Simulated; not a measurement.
# Infrared lines of AgI

AgI (space group Fm3̄m, No. 225), with a = 5.905 Å. Zone-centre modes computed with LDA by linear response (a plane-wave cutoff of 1170 eV and 8 × 8 × 8 k-points). Each line is drawn with a width of 4 cm⁻¹, chosen for the plot; the lines are those of transverse modes, and the longitudinal ones of polar modes lie higher.

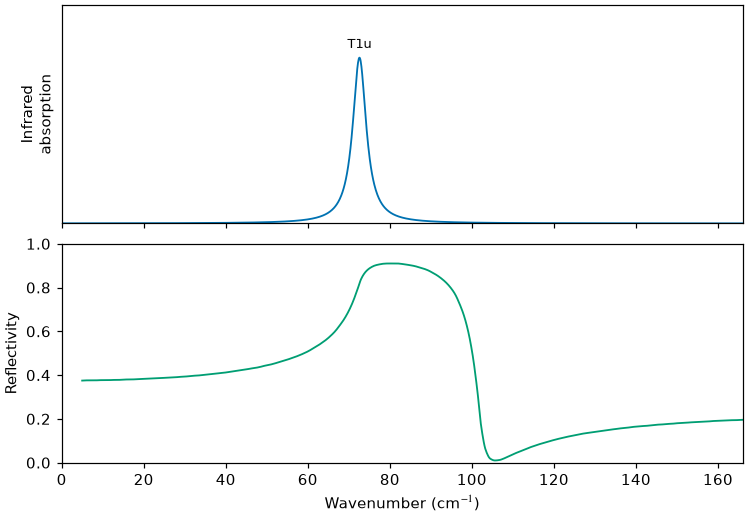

With two atoms in the primitive cell there are 3 optical modes. The two transverse ones lie at 72.6 cm⁻¹; the longitudinal one is lifted by its electric field. No mode appears in both spectra, as must be in a crystal with inversion symmetry. The vibrations raise the dielectric constant from 8.73 (electrons alone) to 17.30. By the Lyddane–Sachs–Teller relation the longitudinal partner of the single infrared mode then lies at 102 cm⁻¹. More than 80 % of the light is reflected from about 70 to 95 cm⁻¹: the reststrahlen band. The reflectivity treats each mode as an oscillator whose damping is assumed to be 2 % of its frequency.

The structure is taken as given: this run doesn't tell whether it is the form that the compound takes at room conditions.

The run (DFPT phonons and Raman tensors, LDA, AgI, 2 atoms, k-mesh 8×8×8, cutoff 1170.1 eV) took 3.4 min on 4 threads of Intel Xeon Platinum 8259CL at 2.50GHz (Skylake/Cascade Lake), shared host.
